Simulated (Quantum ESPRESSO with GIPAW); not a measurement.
# Parts of the ³⁹K shielding in K₂GeF₆

K₂GeF₆ in the hexagonal space group P6₃mc. GIPAW with PBEsol, as programmed for Quantum ESPRESSO, gave the shielding tensors, after the atoms had been relaxed in the given cell. The method adds up four parts: the currents of the core electrons, of the valence electrons as smooth waves, and two corrections for what these waves miss close to the nucleus, one diamagnetic and one paramagnetic.

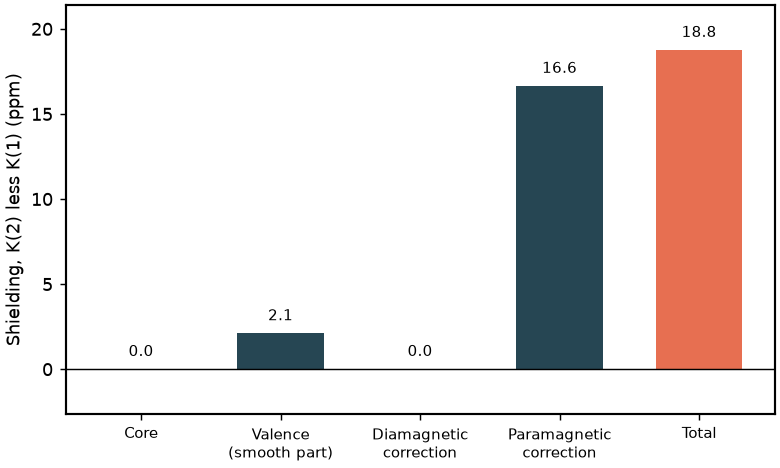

| site | neighbours | core | valence | diamagnetic corr. | paramagnetic corr. | shielding (ppm) |
| --- | --- | --- | --- | --- | --- | --- |
| K(1) | 12 F at 2.80 to 2.88 Å | 1192.4 | 121.3 | −3.5 | −108.7 | 1201.5 |
| K(2) | 12 F at 2.77 to 3.04 Å | 1192.4 | 123.4 | −3.5 | −92.1 | 1220.2 |

K(2) is shielded by 18.8 ppm more than K(1). Most of this, 16.6 ppm, comes from the paramagnetic correction. The core part is that of the free atom and so the same on both. Paramagnetic currents need empty states that the field can mix in, so they answer to bonding far more than diamagnetic ones do. Whether K₂GeF₆ takes this structure at room conditions isn't tested here.

Unless a measurement is named, the values are calculated.

Wall times in the study that this comes from, which may hold more runs than are used here (PBEsol, K2GeF6, 18 atoms, k-mesh 3×3×2, cutoff 55 Ry), all on 4 MPI ranks of Arm Neoverse V1, shared host:

| program | run | wall time |
| --- | --- | --- |
| Quantum ESPRESSO's pw.x | SCF | 1.8 min |
| Quantum ESPRESSO's gipaw.x | NMR shieldings | 19 min |

Each time is that of one step. Some steps read the files of earlier runs, which need not all be listed here.

[This study's Quantum ESPRESSO runs used a patched development version (8.0dev).]
